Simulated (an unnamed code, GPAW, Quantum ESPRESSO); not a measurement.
# Monolayer HgI2: surface electronic structure

Wanted: the bands by layer, the work function or ionisation potential, and valence spectra of monolayer HgI2. Spin–orbit coupling is left out of the bands unless a step names it.

Program: unnamed code, Quantum ESPRESSO 7.5 and GPAW 26.7.0. Level of theory: DFT, LDA, plane-wave PAW, default files, scalar-relativistic, in the first sound run; inputs show where later runs differ. Results are calculated unless marked as measured.

## 1. Starting point

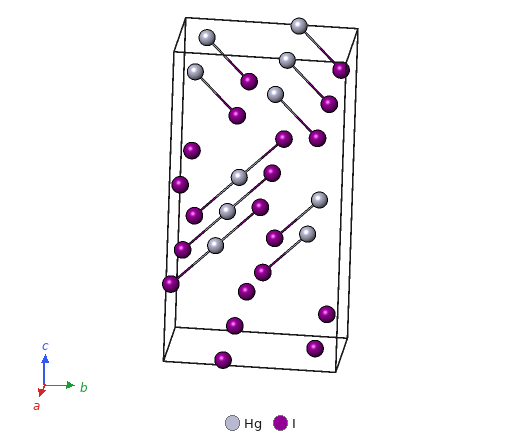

The cell as given, slightly off an axis (mercury light grey, iodine purple). 2×1×1 cells are drawn. This picture shows the conventional cell, with its axes. Bonds to atoms that aren't drawn are left out. Some periodic images of atoms are drawn too.

## 2. The crystal that the slab is cut from

The crystal itself, as given and without relaxation, is the reference for what the surface changes.

File input.yaml:

```yaml
crystal:
  lattice:
    - [2.3668, -3.70415, 0.0]
    - [2.3668, 3.70415, 0.0]
    - [0.0, 0.0, 13.943]
  atoms:
    - { symbol: Hg, position: [0.3414, 0.6586, 0.5039] }
    - { symbol: Hg, position: [0.6586, 0.3414, 0.0039] }
    - { symbol: I, position: [0.5931, 0.4069, 0.3711] }
    - { symbol: I, position: [0.4069, 0.5931, 0.8711] }
    - { symbol: I, position: [0.0894, 0.9106, 0.6368] }
    - { symbol: I, position: [0.9106, 0.0894, 0.1368] }
kpoints:
  mp_grid: { grid: [8, 8, 2] }
scf:
  occupations: { method: fermi_dirac, width: 0.02 }
  n_extra_bands: 14
hamiltonian:
  xc: lda
  pseudopotentials: { kind: paw }
output:
  forces: true
  stress: true
  efg: { contact_densities: true }
  dos:
    projected: true
    de: 0.05
    e_range: [-30, 12]
    nscf_kmesh: { grid: [10, 10, 4] }
```

The run is started by

```sh
$ dft run input.yaml --threads 8 --pin off --max-ram 14336MiB --backend cpu --events-out ev --progress --plain --runs-dir out
```

Numbers of over 12 decimals in the logs are rounded to 6 here.

Log:

```text
scf.n_extra_bands = 14 over 54 filled bands (N_el = 108.0): the run solves 68 bands
I, Hg: output.efg is read without spin–orbit coupling, which moves field gradients at and beside such atoms by some per cent and up to a factor of two; PAW files take it under magnetization.noncollinear and magnetization.spin_orbit
Engine: dft, aarch64-unknown-linux-gnu
Pseudopotentials: kind: paw
Pseudopotential: Hg, paw, valence charge 20, recommended cutoff 420 eV (normal), Hg.paw
Pseudopotential: I, paw, valence charge 17, recommended cutoff 420 eV (normal), I.paw
Functional definition: SPW92
  exchange = slater_x
  correlation = pw_c
Crystal: 6 atoms, lattice volume = 244.476 Å³
Basis set: ecut = 420 eV, 4801 PW (Γ)
Bands: 68, of which v1, the nominal top of the filled ones, is band 54 counted from 1 (53 counted from 0)
Symmetry: 4 space group operations
Space group: Cmc21 (ITA 36), of the structure as read, at distance tolerance 6.3e-5 Å
k-points: 42 of 128
Non-local potential: Hg, projectors of the file, l = 0: 3, l = 1: 2, l = 2: 2, l = 3: 1
Non-local potential: I, projectors of the file, l = 0: 2, l = 1: 2, l = 2: 2, l = 3: 2
PAW form: soft (Blöchl's): semilocal exchange-correlation on the pseudo side does not see the compensation charge
PAW frozen core: Hg, regenerated for the run's functional, and the local potential with it (the file was generated under x = pbe(κ = 0.804, μ = 0.219515), c = pbe(β = 0.066725))
PAW frozen core: I, regenerated for the run's functional, and the local potential with it (the file was generated under x = pbe(κ = 0.804, μ = 0.219515), c = pbe(β = 0.066725))
PAW one-centre angular grid: Hg, 590 points (default); XC on 64 Gauss nodes
PAW one-centre angular grid: I, 590 points (default); XC on 64 Gauss nodes
Initial density: superposition of atomic densities (neutral atoms: chi_scale 0, normalization atom), corrected by the library's trained network
Initial wavefunctions: pseudopotential atomic-orbital guess
Functional: x = slater, c = lda
SCF iter   1: F=—  HF=-56469.539049 eV  |F-HF|=—  |Δ(HF+E_count)|=         —  Δρ=4.19e-3  dr2=2.13e-2  ethr=1.77e-3  ⟨swp⟩=8.4  Hψ=13320  notcnv=0  defer=53
preconditioner: auto → Resta (q_TF=auto, 2.381 Å⁻¹)  ε∞=3.4  [insulator: Δε(μ)=1.874 eV  Ē_g=11.118 eV  σ=0.020 eV  W_gap=1.00  n_scr=52 (ndim 8)  ℏωp=17.1 eV  f_vac=0.169  D(μ)=0.00/eV (n_scr^D=0)  ε∞_Penn≈3.4]
SCF iter   2: F=—  HF=-56469.536509 eV  |F-HF|=—  |Δ(HF+E_count)|=   2.54e-3  Δρ=2.19e-3  dr2=7.82e-3  ethr=1.97e-5  ⟨swp⟩=2.6  Hψ=4710  notcnv=0  defer=329
SCF iter   3: F=—  HF=-56469.535546 eV  |F-HF|=—  |Δ(HF+E_count)|=   9.63e-4  Δρ=5.05e-4  dr2=1.19e-3  ethr=7.24e-6  ⟨swp⟩=2.2  Hψ=3247  notcnv=0  defer=329
SCF iter   4: F=—  HF=-56469.535349 eV  |F-HF|=—  |Δ(HF+E_count)|=   1.97e-4  Δρ=1.61e-4  dr2=1.05e-4  ethr=1.10e-6  ⟨swp⟩=2.0  Hψ=3367  notcnv=0  defer=329
SCF iter   5: F=—  HF=-56469.535354 eV  |F-HF|=—  |Δ(HF+E_count)|=   4.92e-6  Δρ=4.67e-5  dr2=7.15e-6  ethr=9.76e-8  ⟨swp⟩=2.0  Hψ=2956  notcnv=0  defer=329
SCF iter   6: F=—  HF=-56469.535593 eV  |F-HF|=—  |Δ(HF+E_count)|=   2.39e-4  Δρ=1.34e-5  dr2=7.25e-7  ethr=6.62e-9  ⟨swp⟩=2.0  Hψ=3655  notcnv=0  defer=329
SCF iter   7: F=-56469.535594 eV  HF=-56469.535594 eV  |F-HF|=1.43e-8  |Δ(HF+E_count)|=   4.06e-7  Δρ=3.43e-6  dr2=4.21e-8  ethr=9.26e-11  ⟨swp⟩=13.5  Hψ=14963  notcnv=0
SCF 1 converged in 7 iterations: F = -56469.535594 eV  dr2 = 4.21e-8
  greatest PAW one-centre occupation: 1.000 electrons in one spin orbital (limit 2), on the I atom at site 3 (counted from 0), in its partial waves of l = 2
NSCF: frozen V_eff on 93 k-points
SCF converged after 7 iterations
Free energy (F): -56469.535594 eV
Harris-Foulkes:  -56469.535594 eV  (|F-HF|=1.43e-8)
Internal energy: -56469.535594 eV  (E = F + TS)
E sigma→0 (E₀):  -56469.535594 eV
Fermi energy:    5.736578 eV
--- Per-component energies (eV) ---
  E_band       = -2690.746364
  E_kinetic    = 1963.807569
  E_local      = -16247.484289  (includes V_loc(G=0)·N_el)
  E_nonlocal   = -182.311594
  E_hartree    = 7689.864602
  E_xc         = -943.826541
  E_vxc        = -1034.282115  (∫ρ·V_xc dr)
  E_paw        = -37948.269570  (= ΣΔE_a)
  E_vpaw       = -2570.212103  (= ΣTr[D̂ρ^β])
  E_aug_tail   = 0.001915  (compensation charges beyond the density's cutoff)
  E_ewald      = -10805.594733
  E_core_change = 4.277046  (= ΣΔE_core)
  E_smearing   = -0.000000  (= −TS)
  E_closure    = 0.000000  (closes the sum)
  Σ components = -56469.535594   (vs F -56469.535594, Δ=0.00e0)
--- Forces (eV/Å), atoms counted from 1 ---
  atom   1  Hg     0.00000000     0.00696421     0.00248747
  atom   2  Hg     0.00000000    -0.00696421     0.00248747
  atom   3  I      0.00000000    -0.02959024     0.12053796
  atom   4  I      0.00000000     0.02959024     0.12053796
  atom   5  I      0.00000000    -0.02981729    -0.12302416
  atom   6  I      0.00000000     0.02981729    -0.12302416
  max |Σ_I F_I| component: 2.54e-6 eV/Å
--- Stress (GPa, compression-positive) ---
       -1.179970       0.000000       0.000000
        0.000000      -1.350543       0.000000
        0.000000       0.000000      -1.721927
  P = ⅓ Tr σ = -1.4175 GPa (-14.175 kbar)
--- PAW observables at the nuclei: V_zz in 10²¹ V/m², potentials from the cell's mean, atoms counted from 1 ---
  atom   1  Hg V_zz =   -42.332988   η = 0.0538   by run symmetry: allowed
            electrostatic potential = -16785.545696 V   contact ρ = 14075426.574472 e/Å³
  atom   2  Hg V_zz =   -42.332988   η = 0.0538   by run symmetry: allowed
            electrostatic potential = -16785.545696 V   contact ρ = 14075426.574472 e/Å³
  atom   3  I  V_zz =   +73.110109   η = 0.0372   by run symmetry: allowed
            electrostatic potential = -8886.865961 V   contact ρ = 1597669.283473 e/Å³
  atom   4  I  V_zz =   +73.110109   η = 0.0372   by run symmetry: allowed
            electrostatic potential = -8886.865961 V   contact ρ = 1597669.283473 e/Å³
  atom   5  I  V_zz =   +71.247923   η = 0.1017   by run symmetry: allowed
            electrostatic potential = -8886.853005 V   contact ρ = 1597668.650438 e/Å³
  atom   6  I  V_zz =   +71.247923   η = 0.1017   by run symmetry: allowed
            electrostatic potential = -8886.853005 V   contact ρ = 1597668.650438 e/Å³
--- Band table (eV; the first three rows and the last of 42) ---
  k-point 0: bands = [... 50 lower, 4.6176, 4.6574, 4.6795, 4.7252, 6.8145, 7.9665, 8.7875, 8.9109, ... 10 higher]
  k-point 1: bands = [... 50 lower, 4.6391, 4.6391, 4.7804, 4.7804, 7.3944, 7.3944, 8.8707, 8.8707, ... 10 higher]
  k-point 2: bands = [... 50 lower, 4.4438, 4.5802, 4.6207, 4.7493, 7.0832, 7.8901, 9.1308, 9.2756, ... 10 higher]
  k-point 41: bands = [... 50 lower, 4.3150, 4.3150, 4.3690, 4.3690, 6.9289, 6.9289, 9.3899, 9.3899, ... 10 higher]
```

Run time: 53 s. Hardware: 8 threads of Arm Neoverse N1, shared host; peak memory 1.6 GiB.

Reading the cycles: dr2 is the Hartree energy of the density residual (eV), the measure of convergence; HF is the Harris–Foulkes estimate of the energy, which meets the free energy F at convergence.

Numbers from this step:

* free energy: -56469.5356 eV
* Fermi energy: 5.737 eV
* symmetry operations: 4
* pressure: -1.417 GPa
* gap on the k-mesh: 1.889 eV
* zero of energy: valence-band maximum
* share of occupied states in no projected shell: 0.0084 of the occupied states in the window

Maxima picked by a test of local sharpness, so broad peaks and shoulders can be missing; peaks within 0.45 eV of a curve's cut are left out. Valence peaks, by row:

```tsv
photon energy (eV)	binding energy (eV)	height (% of the maximum within 13 eV)	main shell	its share (%)
21.2	5.889	40.72	Hg 5d	87.19
21.2	3.789	21.08	I 5p	84.78
21.2	1.889	54.26	I 5p	98.55
21.2	0.4892	100	I 5p	98.82
60	5.789	100	Hg 5d	99.84
60	3.839	7.407	Hg 5d	92.82
60	0.4892	4.948	Hg 5d	54.87
1487	11.69	17.5	I 5s	89.31
1487	5.839	100	Hg 5d	98.27
1487	3.789	13.82	Hg 5d	48.19
1487	1.889	14.98	I 5p	88.96
1487	0.4892	27.53	I 5p	89.42
5415	11.69	28.43	I 5s	92.71
5415	5.839	100	Hg 5d	97.73
5415	3.789	17.22	Hg 5d	38.47
5415	1.889	16.91	I 5p	88.86
5415	0.4892	30.9	I 5p	89.85
8048	11.69	40.66	I 5s	94.38
8048	5.839	100	Hg 5d	97.1
8048	3.789	20.95	Hg 6s	35.1
8048	1.889	19.3	I 5p	89.06
8048	0.4892	35.13	I 5p	90.44
```

Recipe: projected DOS times atomic cross section and asymmetry factor (linear light, 0° from the polarisation), occupied states only, Fermi edge at 77 K, a Lorentzian width of 0.2 eV growing by 0.05 eV per eV of binding energy, and a resolution of 0.45 eV. Curves are cut 10 eV under the photon energy, above any shell that the free atom's threshold puts out of reach, or at the lower edge of the window: 10.5 eV at 21.2 eV, 13.7 eV at 60 eV, 13.7 eV at 1486.7 eV, 13.7 eV at 5414.7 eV and 13.7 eV at 8047.8 eV. Matrix elements of the solid and inelastic losses aren't modelled, nor non-dipole terms, which matter above 3 keV.

How the area divides among the shells (%):

```tsv
shell	21.2 eV	60 eV	1486.7 eV	5414.7 eV	8047.8 eV
Hg 6s	0.3	0.1	1.1	2.1	3.0
Hg 5d	20.7	94.8	65.2	58.1	51.6
I 5s	0.0	2.2	11.4	17.2	22.3
I 5p	78.7	2.9	22.3	22.5	23.0
```

Cross sections used, in Mb an electron:

```tsv
shell	21.2 eV	60 eV	1486.7 eV	5414.7 eV	8047.8 eV
Hg 6s	0.13	0.013	3.3e-4	3.7e-5	1.7e-5
Hg 5d	1.9	1.6	0.0028	1.5e-4	4.7e-5
I 5s	-	0.063	9.6e-4	8.5e-5	3.8e-5
I 5p	1.9	0.062	7.5e-4	4.8e-5	1.8e-5
```

(Continued in part 2 of 8.)

[Logs are printed without paths, hosts, clocks, repeated set-up lines and the standing remarks that a program may print on its own settings, such as how far it seeks lower states.]

[Hosts, paths, dates, database ids (printed as entryN), source tags and the programs' standing remarks are cut or masked in the printed files.]

[Maps of the electrostatic potential energy from the unnamed code leave out the sawtooth potential of an applied field or a dipole correction, so their vacuum need not be flat; work functions include it.]
